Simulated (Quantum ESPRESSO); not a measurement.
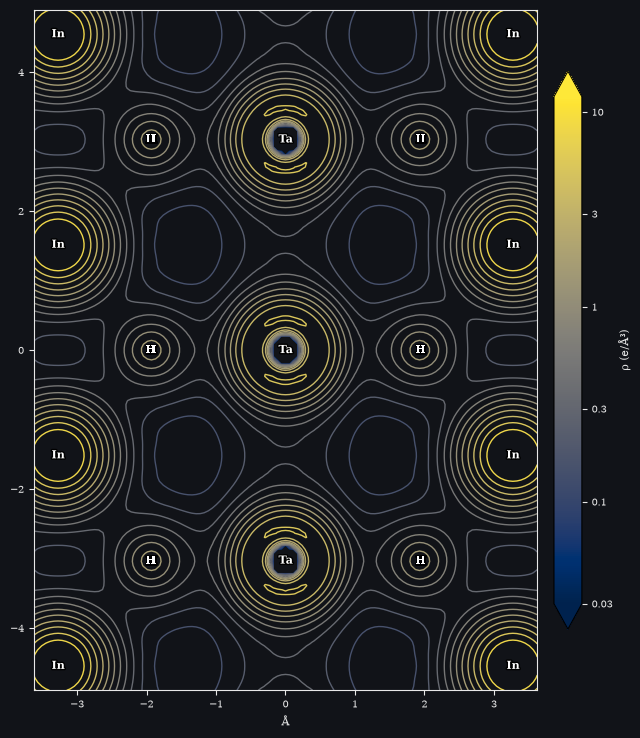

TaInH₄. Valence pseudo-density on the (010) plane of the conventional cell.

Space group Cmmm; a generated structure, not necessarily the stable one; not relaxed (largest force 0.7 eV/Å).

Method: Kohn-Sham DFT of a periodic cell, PBE, SSSP 1.3 efficiency PBE in Quantum ESPRESSO.

In a pseudopotential calculation such maps are meaningful between the atoms, not at the nuclei.

Question: Interpret the plot.

Answer: The plane passes through Ta, In and H nuclei.
Ta–H (1.94 Å): the density is about 0.71 e/Å³ at the midpoint.
In–H (2.02 Å): ρ is about 0.52 e/Å³ halfway.
Ta–Ta (3.03 Å): ρ at the midpoint is about 0.31 e/Å³.
Between the atoms the lowest density in this plane is 0.1 e/Å³.

Time and hardware: the PBE single point behind this (6 atoms in its input) took 84 s (wall time) on one thread of Intel Xeon Platinum 8488C (Sapphire Rapids). The host was shared with other jobs, which can slow a run. Quantum ESPRESSO was version 7.5.
